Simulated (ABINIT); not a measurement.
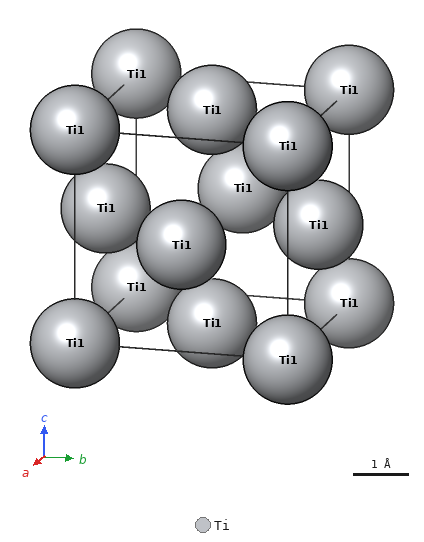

Fig. 1: The input geometry (spheres-only view of the cell 4 times as large as that of the calculation, set on its symmetry axes, seen slightly off an axis; atoms are numbered from 1 in the order of the input).

## Optical-spectrum calculation, with input and output: Ti (part 1 of 2)

- system: Ti (1 atom in the cell)
- method: Kohn-Sham DFT of a periodic cell, LDA, PseudoDojo NC SR LDA v0.4.1 standard, no spin polarisation (ABINIT 10.8.3)

The structure derives from an entry of the Crystallography Open Database.

**Input**
```
# Datasets
ndtset 3

# Pseudopotentials
pp_dirpath "./"
pseudos "Ti.upf"

# Structure
acell 2.8708535316 2.8708535316 2.8708535316 Angstrom
rprim
     0.0000000000     0.7071067812     0.7071067812
     0.7071067812     0.0000000000     0.7071067812
     0.7071067812     0.7071067812     0.0000000000
ntypat 1
znucl 22
natom 1
typat 1
xred
            0.0            0.0            0.0

# Plane-wave basis
ecut 35.0

# k points
ngkpt 12 12 12
nshiftk 4
shiftk
     0.5000000000     0.5000000000     0.5000000000
     0.5000000000     0.0000000000     0.0000000000
     0.0000000000     0.5000000000     0.0000000000
     0.0000000000     0.0000000000     0.5000000000
istwfk *1

# Exchange and correlation
ixc 7

# Bands and occupations
occopt 6
tsmear 0.00499791

# SCF cycle
nstep 80

# Output
iomode 3
prteig 0
prtebands 0

# Dataset 1: ground state
nband1 10
tolvrs1 1.0e-12
prtden1 1
prtwf1 0
kptopt1 1

# Dataset 2: empty bands at fixed density
iscf2 -3
getden2 1
nband2 22
nbdbuf2 4
tolwfr2 1.0e-12
nstep2 120
prtden2 0
kptopt2 1

# Dataset 3: wave functions and velocity matrix elements in the full zone
optdriver3 8
wfk_task3 "wfk_optics_fullbz"
getwfk3 2
nband3 18
kptopt3 1
prtevk3 1
inclvkb3 2
```

**File optic.abi**
```
&FILES
 ddkfile_1 = 'runo_DS3_1_EVK.nc',
 ddkfile_2 = 'runo_DS3_2_EVK.nc',
 ddkfile_3 = 'runo_DS3_3_EVK.nc',
 wfkfile = 'runo_DS3_WFK.nc'
/
&PARAMETERS
 broadening = 0.003675,
 domega = 0.002,
 maxomega = 0.8,
 scissor = 0.000000,
 tolerance = 0.002
/
&COMPUTATIONS
 num_lin_comp = 1,
 lin_comp = 11,
 num_nonlin_comp = 0
/
```

Run on 1 thread of Arm Neoverse V2, 24 GiB of memory available, shared host.

Run as:
```bash
abinit run.abi > log 2>&1
optic optic.abi > optic.log 2>&1
```

**What the program printed**
```
.Version 10.8.3 of ABINIT
 DATASET    1 : space group Fm -3 m (#225); Bravais cF (face-center cubic)
================================================================================
 Values of the parameters that define the memory need for DATASET  1.
     intxc =       0    ionmov =       0      iscf =       7    lmnmax =       6
     lnmax =       6     mgfft =      30  mpssoang =       3    mqgrid =    3001
     natom =       1  nloc_mem =       1    nspden =       1   nspinor =       1
    nsppol =       1      nsym =      48    n1xccc =    2501    ntypat =       1
    occopt =       6   xclevel =       1
       mpw =        1132          nfft =       27000          nkpt =         182
================================================================================
================================================================================

 DATASET    2 : space group Fm -3 m (#225); Bravais cF (face-center cubic)
================================================================================
 Values of the parameters that define the memory need for DATASET  2.
     intxc =       0    ionmov =       0      iscf =      -3    lmnmax =       6
     lnmax =       6     mgfft =      30  mpssoang =       3    mqgrid =    3001
     natom =       1  nloc_mem =       1    nspden =       1   nspinor =       1
    nsppol =       1      nsym =      48    n1xccc =    2501    ntypat =       1
    occopt =       6   xclevel =       1
       mpw =        1132          nfft =       27000          nkpt =         182
================================================================================
================================================================================

 DATASET    3 : space group Fm -3 m (#225); Bravais cF (face-center cubic)
================================================================================
 Values of the parameters that define the memory need for DATASET  3.
     intxc =       0    ionmov =       0      iscf =       7    lmnmax =       6
     lnmax =       6     mgfft =      30  mpssoang =       3    mqgrid =    3001
     natom =       1  nloc_mem =       1    nspden =       1   nspinor =       1
    nsppol =       1      nsym =      48    n1xccc =    2501    ntypat =       1
    occopt =       6   xclevel =       1
       mpw =        1132          nfft =       27000          nkpt =         182
================================================================================
================================================================================

--------------------------------------------------------------------------------
------------- Echo of variables that govern the present computation ------------
--------------------------------------------------------------------------------
 -outvars: echo values of preprocessed input variables --------
            acell      5.4251269223E+00  5.4251269223E+00  5.4251269223E+00 Bohr
              amu      4.78800000E+01
             ecut      3.50000000E+01 Hartree
           getden1          0
           getden2          1
           getden3          0
           getwfk1          0
           getwfk2          0
           getwfk3          2
             iscf1          7
             iscf2         -3
             iscf3          7
              ixc           7
           jdtset        1    2    3
                       outvar_i_n : Printing only first  50 k-points.
         kptrlatt       12  -12   12    -12   12   12    -12  -12   12
          kptrlen      9.20674569E+01
            natom           1
            nband1         10
            nband2         22
            nband3         18
           nbdbuf1          0
           nbdbuf2          4
           nbdbuf3          0
           ndtset           3
            ngfft          30      30      30
             nkpt         182
            nstep1         80
            nstep2        120
            nstep3         80
             nsym          48
           ntypat           1
                       prtocc : prtvol=0, do not print more k-points.
                       prtocc : prtvol=0, do not print more k-points.
                       prtocc : prtvol=0, do not print more k-points.
           occopt           6
        optdriver1          0
        optdriver2          0
        optdriver3          8
           prtden1          1
           prtden2          0
           prtden3          1
        prtebands           0
           prteig           0
           prtevk1          0
           prtevk2          0
           prtevk3          1
            prtwf1          0
            prtwf2          1
            prtwf3          1
            rprim      0.0000000000E+00  7.0710678120E-01  7.0710678120E-01
                       7.0710678120E-01  0.0000000000E+00  7.0710678120E-01
                       7.0710678120E-01  7.0710678120E-01  0.0000000000E+00
           shiftk      5.00000000E-01  5.00000000E-01  5.00000000E-01
          spgroup         225
           tolvrs1     1.00000000E-12
           tolvrs2     0.00000000E+00
           tolvrs3     0.00000000E+00
           tolwfr1     0.00000000E+00
           tolwfr2     1.00000000E-12
           tolwfr3     0.00000000E+00
           tsmear      4.99791000E-03 Hartree
            typat      1
         wfk_task1          0
         wfk_task2          0
         wfk_task3          7
                       outvars : Printing only first  50 k-points.
            znucl       22.00000

================================================================================

 chkinp: Checking input parameters for consistency, jdtset=   1.

 chkinp: Checking input parameters for consistency, jdtset=   2.

 chkinp: Checking input parameters for consistency, jdtset=   3.

================================================================================
== DATASET  1 ==================================================================

--- !DatasetInfo
iteration_state: {dtset: 1, }
dimensions: {natom: 1, nkpt: 182, mband: 10, nsppol: 1, nspinor: 1, nspden: 1, mpw: 1132, }
cutoff_energies: {ecut:  35.0, pawecutdg:  -1.0, }
electrons: {nelect:   1.20000000E+01, charge:   0.00000000E+00, occopt:   6.00000000E+00, tsmear:   4.99791000E-03, }
meta: {optdriver: 0, ionmov: 0, optcell: 0, iscf: 7, paral_kgb: 0, }
...

 Exchange-correlation functional for the present dataset will be:
  LDA: Perdew-Wang 92 LSD fit to Ceperley-Alder data - ixc=7
  J.P.Perdew and Y.Wang, PRB 45, 13244 (1992)

 Real(R)+Recip(G) space primitive vectors, cartesian coordinates (Bohr,Bohr^-1):
 R(1)=  0.0000000  3.8361440  3.8361440  G(1)= -0.1303392  0.1303392  0.1303392
 R(2)=  3.8361440  0.0000000  3.8361440  G(2)=  0.1303392 -0.1303392  0.1303392
 R(3)=  3.8361440  3.8361440  0.0000000  G(3)=  0.1303392  0.1303392 -0.1303392
 Unit cell volume ucvol=  1.1290540E+02 bohr^3
 Angles (23,13,12)=  6.00000000E+01  6.00000000E+01  6.00000000E+01 degrees

 getcut: wavevector=  0.0000  0.0000  0.0000  ngfft=  30  30  30
         ecut(hartree)=     35.000   => boxcut(ratio)=   2.07871

--- Pseudopotential description ------------------------------------------------
- pspini: atom type   1  psp file is ./Ti.upf
  22.00000  12.00000  180309                  znucl, zion, pspdat
12 -1012 2 -1 1568                            pspcod,pspxc,lmax,lloc,mmax
     nproj     2     2     2

   1.78123585E+02                                ecore*ucvol(ha*bohr**3)
--------------------------------------------------------------------------------

================================================================================

--- !BeginCycle
iteration_state: {dtset: 1, }
solver: {iscf: 7, nstep: 80, nline: 4, wfoptalg: 0, }
tolerances: {tolvrs: 1.00E-12, }
...

     iter   Etot(hartree)      deltaE(h)  residm     vres2
 ETOT  1  -59.304074074358    -5.930E+01 3.016E-01 3.875E+01
 ETOT  2  -59.333349269885    -2.928E-02 1.641E-01 3.370E+01
 ETOT  3  -59.343133072354    -9.784E-03 1.674E-02 1.013E-01
 ETOT  4  -59.343166696715    -3.362E-05 6.250E-03 8.301E-03
 ETOT  5  -59.343168981407    -2.285E-06 2.472E-03 1.328E-04
 ETOT  6  -59.343169021926    -4.052E-08 1.626E-03 5.071E-07
 ETOT  7  -59.343169022113    -1.876E-10 1.057E-03 2.730E-08
 ETOT  8  -59.343169022120    -7.027E-12 5.835E-04 8.513E-11
 ETOT  9  -59.343169022122    -1.890E-12 3.419E-04 6.644E-13

 At SCF step    9       vres2   =  6.64E-13 < tolvrs=  1.00E-12 =>converged.

 Cartesian components of stress tensor (hartree/bohr^3)
  sigma(1 1)=  2.02986031E-04  sigma(3 2)=  0.00000000E+00
  sigma(2 2)=  2.02986031E-04  sigma(3 1)=  0.00000000E+00
  sigma(3 3)=  2.02986031E-04  sigma(2 1)=  0.00000000E+00
```
